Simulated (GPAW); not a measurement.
# Electron bands of RbH

RbH in the cubic space group Fm3̄m; a = 6.037 Å. The plot shows bands calculated in GPAW with the LDA functional (a plane-wave cutoff of 600 eV). Dots are the computed points. Zero is the top of the valence band.

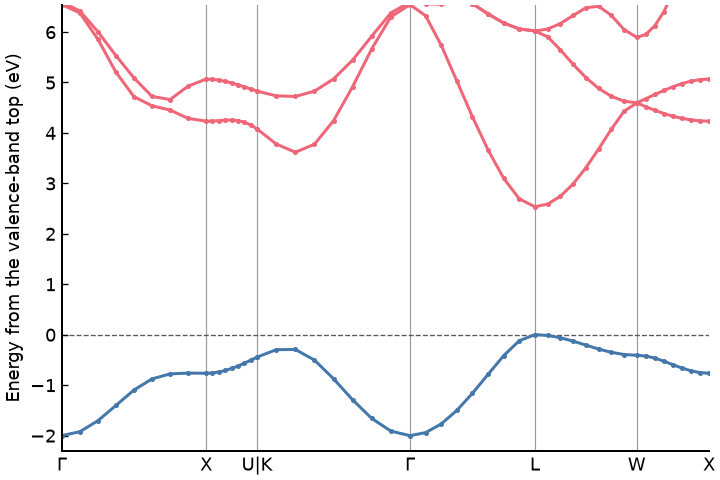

Both band edges lie at L on this path. The smallest gap on the path, 2.54 eV, is a vertical one to within 0.01 eV. The uppermost valence band stands alone and spans 2.0 eV. LDA as a rule gives too small a gap, so the measured one is probably larger.

Wall times in the study that this comes from, which may hold more runs than are used here (GPAW, LDA, RbH, 2 atoms, cutoff 600 eV), all on 4 MPI ranks of Arm Neoverse V2, shared host:

| run | k-mesh | wall time |
| --- | --- | --- |
| SCF | 8×8×8 | 4.8 s |
| bands | – | 5.4 s |

Each time is that of one step. Some steps read the files of earlier runs, which need not all be listed here.
